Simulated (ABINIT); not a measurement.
# TiO2 (Pnma): bands and cutoff in G0W0 with ABINIT

Aim: raise bands and screening cutoff together for TiO2 (Pnma) and follow gap and time.

Calculated with ABINIT 10.8.3; LDA and many-body steps on it, plane waves.

**1. The starting structure**

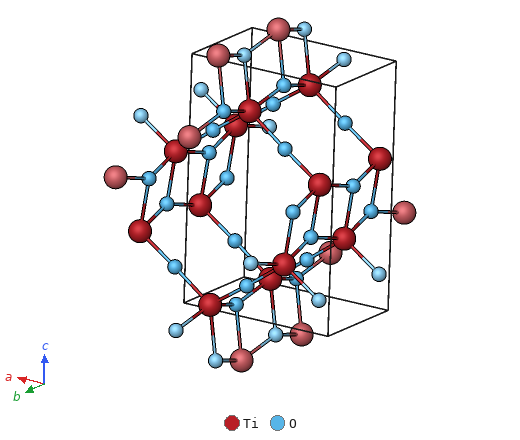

Start, viewed from a free direction; titanium red, oxygen blue. 1×2×1 cells are drawn. Some periodic images of atoms are drawn too.

Structure file:

```cif
data_structure
_symmetry_space_group_name_H-M 'P 1'
_symmetry_Int_Tables_number 1
_cell_length_a 5.9868
_cell_length_b 3.7730
_cell_length_c 9.0732
_cell_angle_alpha 90.000
_cell_angle_beta 90.000
_cell_angle_gamma 90.000
_cell_volume 204.95
loop_
_atom_site_label
_atom_site_type_symbol
_atom_site_fract_x
_atom_site_fract_y
_atom_site_fract_z
_atom_site_occupancy
Ti1 Ti 0.48787 0.25000 0.86415 1
Ti2 Ti 0.51213 0.75000 0.13585 1
Ti3 Ti 0.98787 0.25000 0.63585 1
Ti4 Ti 0.01213 0.75000 0.36415 1
O5 O 0.46232 0.75000 0.91832 1
O6 O 0.73610 0.25000 0.75453 1
O7 O 0.26390 0.75000 0.24547 1
O8 O 0.53768 0.25000 0.08168 1
O9 O 0.96232 0.75000 0.58168 1
O10 O 0.23610 0.25000 0.74547 1
O11 O 0.76390 0.75000 0.25453 1
O12 O 0.03768 0.25000 0.41832 1
```

The cell and positions are those that the Materials Project relaxed with its own functionals (PBE, PBE+U or r2SCAN), kept fixed. This is not the form that TiO2 usually takes at ambient conditions.

**2. Empty states on the mesh, 2×4×1 mesh, 458 bands**

This step: ABINIT 10.8.3; DFT, LDA, plane waves, norm-conserving pseudopotentials.

The sums over transitions need many empty states on a uniform mesh; this step solves for them.

Input file run.abi:

```
acell 3*1.0 Angstrom
rprim 
  5.986834770000 0.000000000000 0.000000000000
  0.000000000000 3.772993030000 0.000000000000
  0.000000000000 0.000000000000 9.073150710000
ntypat 2
znucl 22 8
natom 12
typat 1 1 1 1 2 2 2 2 2 2 2 2
xred 
  0.487873190000 0.250000000000 0.864147280000
  0.512126810000 0.750000000000 0.135852720000
  0.987873190000 0.250000000000 0.635852720000
  0.012126810000 0.750000000000 0.364147280000
  0.462318310000 0.750000000000 0.918317800000
  0.736100800000 0.250000000000 0.754532560000
  0.263899200000 0.750000000000 0.245467440000
  0.537681690000 0.250000000000 0.081682200000
  0.962318310000 0.750000000000 0.581682200000
  0.236100800000 0.250000000000 0.745467440000
  0.763899200000 0.750000000000 0.254532560000
  0.037681690000 0.250000000000 0.418317800000
pp_dirpath "pseudos"
pseudos "Ti.upf, O.upf"
ecut 38
ngkpt 2 4 1
nshiftk 1
shiftk 0 0 0
kptopt 1
chksymbreak 0
iscf -2
irdden 1
istwfk *1
nband 458
nbdbuf 40
tolwfr 1e-09
nstep 60
prtvol 0
indata_prefix "in"
outdata_prefix "out"
tmpdata_prefix "tmp"
```

Run with:

```bash
$ OMP_NUM_THREADS=1 mpirun -n 6 abinit run.abi > log
```

Numbers of over 12 decimals in the logs are rounded to 6 here.

Log:

```text
.Version 10.8.3 of ABINIT. v10.8.2 released Aug 2026.

 Symmetries : space group Pn m a (# 62); Bravais oP (primitive ortho.)
[... echo of the input left out ...]
== DATASET  1 ==================================================================
-   mpi_nproc: 6, omp_nthreads: 1 (-1 if OMP is not activated)

--- !DatasetInfo
iteration_state: {dtset: 1, }
dimensions: {natom: 12, nkpt: 6, mband: 458, nsppol: 1, nspinor: 1, nspden: 1, mpw: 15496, }
cutoff_energies: {ecut:  38.0, pawecutdg:  -1.0, }
[...]
3.10941    3.12854    3.13180    3.13530    3.14491    3.15666    3.16682    3.17473
   3.17756    3.17907    3.18542    3.19399    3.19629    3.20159    3.21671    3.21906
   3.23300    3.25250
 prteigrs : prtvol=0 or 1, do not print more k-points.

== END DATASET(S) ==============================================================
================================================================================

 -outvars: echo values of variables after computation  --------
            nband         458
             nkpt           6
          spgroup          62
 [... the other variables as echoed above ...]

 Calculation completed.
```

Elapsed: 7.1 min, on 6 MPI ranks of Arm Neoverse V2, shared host; peak memory 1.4 GiB.

This step gave:

| Quantity | Value |
| --- | --- |
| gap | 2.920 eV |
| k of the valence top | 0, 0.25, 0 |
| k of the conduction bottom | 0, 0, 0 |
| least direct gap | 3.115 eV |
| k points computed | 6 |
| lowest point of the top converged band, above the valence top | 80.8292 eV |

On this mesh the gap is 2.920 eV.

The density comes from a self-consistent run that is not shown.

**3. Screening, 2×4×1 mesh, 121 bands, screening to 50.9 eV**

The RPA dielectric matrix is built and inverted for each q.

This step: RPA screening on LDA, plane waves, norm-conserving pseudopotentials.

run.abi, as its differences from that of step 2:

```diff
@@ -30,10 +30,11 @@
 chksymbreak 0
-iscf -2
-irdden 1
 istwfk *1
-nband 458
-nbdbuf 40
-tolwfr 1e-09
-nstep 60
-prtvol 0
+occopt 1
+irdwfk 1
+optdriver 3
+nband 121
+ecuteps 1.87
+inclvkb 2
+awtr 1
+symchi 1
 indata_prefix "in"
```

Run with:

```bash
$ OMP_NUM_THREADS=1 mpirun -n 8 abinit run.abi > log
```

Log:

```text
.Version 10.8.3 of ABINIT. v10.8.2 released Aug 2026.

 Symmetries : space group Pn m a (# 62); Bravais oP (primitive ortho.)
[... echo of the input left out ...]
== DATASET  1 ==================================================================
-   mpi_nproc: 8, omp_nthreads: 1 (-1 if OMP is not activated)

--- !DatasetInfo
iteration_state: {dtset: 1, }
dimensions: {natom: 12, nkpt: 6, mband: 121, nsppol: 1, nspinor: 1, nspden: 1, mpw: 15496, }
cutoff_energies: {ecut:  38.0, pawecutdg:  -1.0, }
electrons: {nelect:   9.60000000E+01, charge:   0.00000000E+00, occopt:   1.00000000E+00, tsmear:   1.00000000E-02, }

 SCREENING: Calculation of the susceptibility and dielectric matrices

 Based on a program developped by R.W. Godby, V. Olevano, G. Onida, and L. Reining.
 Incorporated in ABINIT by V. Olevano, G.-M. Rignanese, and M. Torrent.
.Using double precision arithmetic ; gwpc =  8

[... cell and pseudopotentials left out ...]
--------------------------------------------------------------------------------

 ==== K-mesh for the wavefunctions ====
 Number of points in the irreducible wedge :     6
[... list of points left out ...]
 Together with  8 symmetry operations and time-reversal symmetry
 yields     8 points in the full Brillouin Zone.

 ==== Q-mesh for the screening function ====
 Number of points in the irreducible wedge :     6
[... list of points left out ...]
 Together with  8 symmetry operations and time-reversal symmetry
 yields     8 points in the full Brillouin Zone.

 setmesh: FFT mesh size selected  =    48x   32x   72
          total number of points  =       110592

 vcoul_init : cutoff-mode = AUXILIARY_FUNCTION
 q-points for optical limit:   1
     1)      0.000010    0.000020    0.000030

- screening: taking advantage of time-reversal symmetry
- Maximum band index for partially occupied states nbvw = 48
- Remaining bands to be divided among processors   nbcw = 73
- Number of bands treated by each node ~9

 Number of electrons calculated from density =   96.0000; Expected =   96.0000
 average of density, n =  0.069412
 r_s =    1.5095
 omega_plasma =   25.4140 [eV]

 calculating chi0 at frequencies [eV] :
  1    0.000000E+00    0.000000E+00
  2    0.000000E+00    2.541395E+01

--------------------------------------------------------------------------------
  q-point number  1        q = ( 0.000000, 0.000000, 0.000000) [r.l.u.]
--------------------------------------------------------------------------------
[... chi0 elements left out ...]
 For q-point:  0.000010 0.000020 0.000030
  dielectric constant =   4.3288
  dielectric constant without local fields =   4.5015

  Average fulfillment of the sum rule on Im[epsilon] for q-point    1 :     37.50  [%]
[... wings left out ...]
  q-point number  2        q = ( 0.500000, 0.000000, 0.000000) [r.l.u.]
--------------------------------------------------------------------------------
[... chi0 elements left out ...]
  Average fulfillment of the sum rule on Im[epsilon] for q-point    2 :     41.81  [%]

 [... 4 further q-points ...]
```

It took 83 s on 8 MPI ranks; peak memory 7.4 GiB.

Numbers from this step:

| Property | Result |
| --- | --- |
| ε∞ with local fields, on this mesh, along the program's q direction | 4.329 |
| the same without local fields | 4.502 |
| plasma frequency | 25.41 eV |
| plane waves in the screening matrix | 177 |

Local fields lower ε∞ by 4 %. On a Γ-centred mesh this coarse the value itself is usually too large, while a short band sum pulls it down.

**4. 121 bands, 50.9 eV**

The self-energy is evaluated for the states that the input lists, and the levels follow from it, in one-shot runs by the linearised quasiparticle equation.

This step: G0W0 on LDA, plane waves, norm-conserving pseudopotentials.

run.abi, as its differences from that of step 3:

```diff
@@ -33,8 +33,23 @@
 irdwfk 1
-optdriver 3
+optdriver 4
 nband 121
+gwcalctyp 0
+ecutsigx 38
+symsigma 1
+nkptgw 5
+kptgw 
+  0.0000000000 0.2500000000 0.0000000000
+  0.0000000000 0.0000000000 0.0000000000
+  0.5000000000 0.0000000000 0.0000000000
+  0.0000000000 0.5000000000 0.0000000000
+  0.5000000000 0.5000000000 0.0000000000
+bdgw 
+  47 50
+  47 50
+  47 50
+  47 50
+  45 52
 ecuteps 1.87
-inclvkb 2
-awtr 1
-symchi 1
+irdscr 1
+ppmodel 1
 indata_prefix "in"
```

Log:

```text
.Version 10.8.3 of ABINIT. v10.8.2 released Aug 2026.

 Symmetries : space group Pn m a (# 62); Bravais oP (primitive ortho.)
[... echo of the input left out ...]
== DATASET  1 ==================================================================
-   mpi_nproc: 8, omp_nthreads: 1 (-1 if OMP is not activated)

--- !DatasetInfo
iteration_state: {dtset: 1, }
dimensions: {natom: 12, nkpt: 6, mband: 121, nsppol: 1, nspinor: 1, nspden: 1, mpw: 15496, }
cutoff_energies: {ecut:  38.0, pawecutdg:  -1.0, }
electrons: {nelect:   9.60000000E+01, charge:   0.00000000E+00, occopt:   1.00000000E+00, tsmear:   1.00000000E-02, }

 SIGMA: Calculation of the GW corrections

 Based on a program developped by R.W. Godby, V. Olevano, G. Onida, and L. Reining.
 Incorporated in ABINIT by V. Olevano, G.-M. Rignanese, and M. Torrent.
.Using double precision arithmetic ; gwpc =  8

[... cell and pseudopotentials left out ...]
--------------------------------------------------------------------------------

 ==== K-mesh for the wavefunctions ====
 Number of points in the irreducible wedge :     6
[... list of points left out ...]
 Together with  8 symmetry operations and time-reversal symmetry
 yields     8 points in the full Brillouin Zone.

 ==== Q-mesh for screening function ====
 Number of points in the irreducible wedge :     6
[... list of points left out ...]
 Together with  8 symmetry operations and time-reversal symmetry
 yields     8 points in the full Brillouin Zone.

 vcoul_init : cutoff-mode = AUXILIARY_FUNCTION
 q-points for optical limit:   1
     1)      0.000010    0.000020    0.000030
 setmesh: FFT mesh size selected  =    64x   40x   96
          total number of points  =       245760

 Number of electrons calculated from density =   96.0000; Expected =   96.0000
 average of density, n =  0.069412
 r_s =    1.5095
 omega_plasma =   25.4140 [eV]

 === KS Band Gaps ===
  >>>> For spin  1
   Minimum direct gap =   3.1145 [eV], located at k-point      :   0.0000  0.0000  0.0000
   Fundamental gap    =   2.9194 [eV], Top of valence bands at :   0.0000  0.2500  0.0000
                                       Bottom of conduction at :   0.0000  0.0000  0.0000
 SIGMA fundamental parameters:
 PLASMON POLE MODEL  1
 number of plane-waves for SigmaX                15455
 number of plane-waves for SigmaC and W            177
 number of plane-waves for wavefunctions         15455
 number of bands                                   121
 number of independent spin polarizations            1
 number of spinorial components                      1
 number of k-points in IBZ                           6
 number of q-points in IBZ                           6
 number of symmetry operations                       8
 number of k-points in BZ                            8
 number of q-points in BZ                            8
 number of frequencies for dSigma/dE                 9
 frequency step for dSigma/dE [eV]                0.25
 number of omega for Sigma on real axis              0
 max omega for Sigma on real axis  [eV]           0.00
 zcut for avoiding poles [eV]                     0.10

 EPSILON^-1 parameters (SCR file):
 dimension of the eps^-1 matrix on file            177
 dimension of the eps^-1 matrix used               177
 number of plane-waves for wavefunctions         15455
 number of bands                                   121
 number of q-points in IBZ                           6
 number of frequencies                               2
 number of real frequencies                          1
 number of imag frequencies                          1

 matrix elements of self-energy operator (all in [eV])

 Perturbative Calculation

--- !SelfEnergy_ee
iteration_state: {dtset: 1, }
kpoint     : [   0.000,    0.250,    0.000, ]
spin       : 1
KS_gap     :    3.266
QP_gap     :    5.612
Delta_QP_KS:    2.346
data: !SigmaeeData |
     Band     E0 <VxcDFT>   SigX SigC(E0)      Z dSigC/dE  Sig(E)    E-E0       E
       47  -0.485 -19.509 -24.407   4.864   0.754  -0.325 -19.534  -0.026  -0.511
       48  -0.184 -19.393 -24.386   4.941   0.751  -0.331 -19.432  -0.039  -0.223
       49   3.082 -19.624 -12.068  -4.552   0.768  -0.302 -17.317   2.307   5.389
       50   3.236 -20.176 -12.301  -4.772   0.761  -0.313 -17.814   2.363   5.599

--- !SelfEnergy_ee
iteration_state: {dtset: 1, }
kpoint     : [   0.000,    0.000,    0.000, ]
spin       : 1
KS_gap     :    3.114
QP_gap     :    5.548
Delta_QP_KS:    2.433
data: !SigmaeeData |
     Band     E0 <VxcDFT>   SigX SigC(E0)      Z dSigC/dE  Sig(E)    E-E0       E
       47  -0.389 -19.230 -24.173   4.863   0.752  -0.330 -19.290  -0.060  -0.450
       48  -0.379 -19.215 -24.292   4.921   0.751  -0.331 -19.332  -0.117  -0.496
[...]
--- !SelfEnergy_ee
iteration_state: {dtset: 1, }
kpoint     : [   0.500,    0.000,    0.000, ]
spin       : 1
KS_gap     :    3.812
QP_gap     :    6.223
Delta_QP_KS:    2.411
data: !SigmaeeData |
     Band     E0 <VxcDFT>   SigX SigC(E0)      Z dSigC/dE  Sig(E)    E-E0       E
[...]
--- !SelfEnergy_ee
iteration_state: {dtset: 1, }
kpoint     : [   0.000,    0.500,    0.000, ]
spin       : 1
KS_gap     :    3.595
QP_gap     :    5.956
Delta_QP_KS:    2.361
data: !SigmaeeData |
     Band     E0 <VxcDFT>   SigX SigC(E0)      Z dSigC/dE  Sig(E)    E-E0       E
[...]
--- !SelfEnergy_ee
iteration_state: {dtset: 1, }
kpoint     : [   0.500,    0.500,    0.000, ]
spin       : 1
KS_gap     :    4.093
QP_gap     :    6.482
Delta_QP_KS:    2.389
data: !SigmaeeData |
     Band     E0 <VxcDFT>   SigX SigC(E0)      Z dSigC/dE  Sig(E)    E-E0       E
[...]
50   3.519 -20.620 -12.651  -4.848   0.755  -0.325 -18.264   2.356   5.874
       51   3.519 -20.620 -12.651  -4.848   0.755  -0.325 -18.264   2.356   5.874
       52   3.519 -20.620 -12.651  -4.848   0.755  -0.325 -18.264   2.356   5.874

== END DATASET(S) ==============================================================
================================================================================

 -outvars: echo values of variables after computation  --------
           etotal      0.0000000000E+00
            nband         121
             nkpt           6
          spgroup          62
 [... the other variables as echoed above ...]

 Calculation completed.
```

Wall time 12 s (8 MPI ranks); peak memory 3.3 GiB.

Numbers from this step:

- G0W0 gap on the mesh: 5.275 eV
- starting gap on the mesh: 2.920 eV
- k of the valence top: 0, 0.25, 0
- k of the conduction bottom: 0, 0, 0
- Z at the valence top: 0.751
- Z at the conduction bottom: 0.766
- least direct G0W0 gap on the computed points: 5.502 eV

The gap on the mesh goes from 2.92 eV to 5.27 eV, a correction of +2.36 eV.

**5. Screening, 2×4×1 mesh, 159 bands, screening to 67.5 eV**

This step: RPA screening on LDA, plane waves, norm-conserving pseudopotentials.

run.abi, as its differences from that of step 4:

```diff
@@ -33,23 +33,8 @@
 irdwfk 1
-optdriver 4
-nband 121
-gwcalctyp 0
-ecutsigx 38
-symsigma 1
-nkptgw 5
-kptgw 
-  0.0000000000 0.2500000000 0.0000000000
-  0.0000000000 0.0000000000 0.0000000000
-  0.5000000000 0.0000000000 0.0000000000
-  0.0000000000 0.5000000000 0.0000000000
-  0.5000000000 0.5000000000 0.0000000000
-bdgw 
-  47 50
-  47 50
-  47 50
-  47 50
-  45 52
-ecuteps 1.87
-irdscr 1
-ppmodel 1
+optdriver 3
+nband 159
+ecuteps 2.48
+inclvkb 2
+awtr 1
+symchi 1
 indata_prefix "in"
```

Log:

```text
.Version 10.8.3 of ABINIT. v10.8.2 released Aug 2026.

 Symmetries : space group Pn m a (# 62); Bravais oP (primitive ortho.)
[... echo of the input left out ...]
== DATASET  1 ==================================================================
-   mpi_nproc: 8, omp_nthreads: 1 (-1 if OMP is not activated)

--- !DatasetInfo
iteration_state: {dtset: 1, }
dimensions: {natom: 12, nkpt: 6, mband: 159, nsppol: 1, nspinor: 1, nspden: 1, mpw: 15496, }
cutoff_energies: {ecut:  38.0, pawecutdg:  -1.0, }
electrons: {nelect:   9.60000000E+01, charge:   0.00000000E+00, occopt:   1.00000000E+00, tsmear:   1.00000000E-02, }

 SCREENING: Calculation of the susceptibility and dielectric matrices

 Based on a program developped by R.W. Godby, V. Olevano, G. Onida, and L. Reining.
 Incorporated in ABINIT by V. Olevano, G.-M. Rignanese, and M. Torrent.
.Using double precision arithmetic ; gwpc =  8

[... cell and pseudopotentials left out ...]
--------------------------------------------------------------------------------

 ==== K-mesh for the wavefunctions ====
 Number of points in the irreducible wedge :     6
[... list of points left out ...]
 Together with  8 symmetry operations and time-reversal symmetry
 yields     8 points in the full Brillouin Zone.

 ==== Q-mesh for the screening function ====
 Number of points in the irreducible wedge :     6
[... list of points left out ...]
 Together with  8 symmetry operations and time-reversal symmetry
 yields     8 points in the full Brillouin Zone.

 setmesh: FFT mesh size selected  =    48x   32x   72
          total number of points  =       110592

 vcoul_init : cutoff-mode = AUXILIARY_FUNCTION
 q-points for optical limit:   1
     1)      0.000010    0.000020    0.000030

- screening: taking advantage of time-reversal symmetry
- Maximum band index for partially occupied states nbvw = 48
- Remaining bands to be divided among processors   nbcw = 111
- Number of bands treated by each node ~13

 Number of electrons calculated from density =   96.0000; Expected =   96.0000
 average of density, n =  0.069412
 r_s =    1.5095
 omega_plasma =   25.4140 [eV]

 calculating chi0 at frequencies [eV] :
  1    0.000000E+00    0.000000E+00
  2    0.000000E+00    2.541395E+01

--------------------------------------------------------------------------------
  q-point number  1        q = ( 0.000000, 0.000000, 0.000000) [r.l.u.]
--------------------------------------------------------------------------------
[... chi0 elements left out ...]
 For q-point:  0.000010 0.000020 0.000030
  dielectric constant =   4.3244
  dielectric constant without local fields =   4.5449

  Average fulfillment of the sum rule on Im[epsilon] for q-point    1 :     45.25  [%]
[... wings left out ...]
  q-point number  2        q = ( 0.500000, 0.000000, 0.000000) [r.l.u.]
--------------------------------------------------------------------------------
[... chi0 elements left out ...]
  Average fulfillment of the sum rule on Im[epsilon] for q-point    2 :     49.70  [%]

 [... 4 further q-points ...]
```

Wall time 2 min (8 MPI ranks); peak memory 7.8 GiB; 16 min of CPU time.

Numbers from this step:

```
ε∞ with local fields, on this mesh, along the program's q direction : 4.324
the same without local fields                                       : 4.545
plasma frequency                                                    : 25.41 eV
plane waves in the screening matrix                                 : 269
```

(Part 1 of 2 ends here.)

[Paths, hosts, dates, memory and timing lines, banners, echoed tables and standing remarks are left out of the program output.]

[Logs are printed without paths, hosts, clocks, repeated set-up lines and the standing remarks that a program may print on its own settings, such as how far it seeks lower states.]

[Runs of the session that timed out or met a known fault of the program may be left out.]

[Hosts, paths, dates, database ids (printed as entryN), source tags and the programs' standing remarks are cut or masked in the printed files.]

[G0W0 gaps are taken among the corrected bands and points alone; a level outside them can change the order at an edge.]

[Where the unnamed code stands beside ABINIT at settings called matched, ABINIT's density can come from a denser mesh and the files from another edition; pairs whose starting gaps differed by over 0.03 eV were left out, so agreement reads better than it is.]
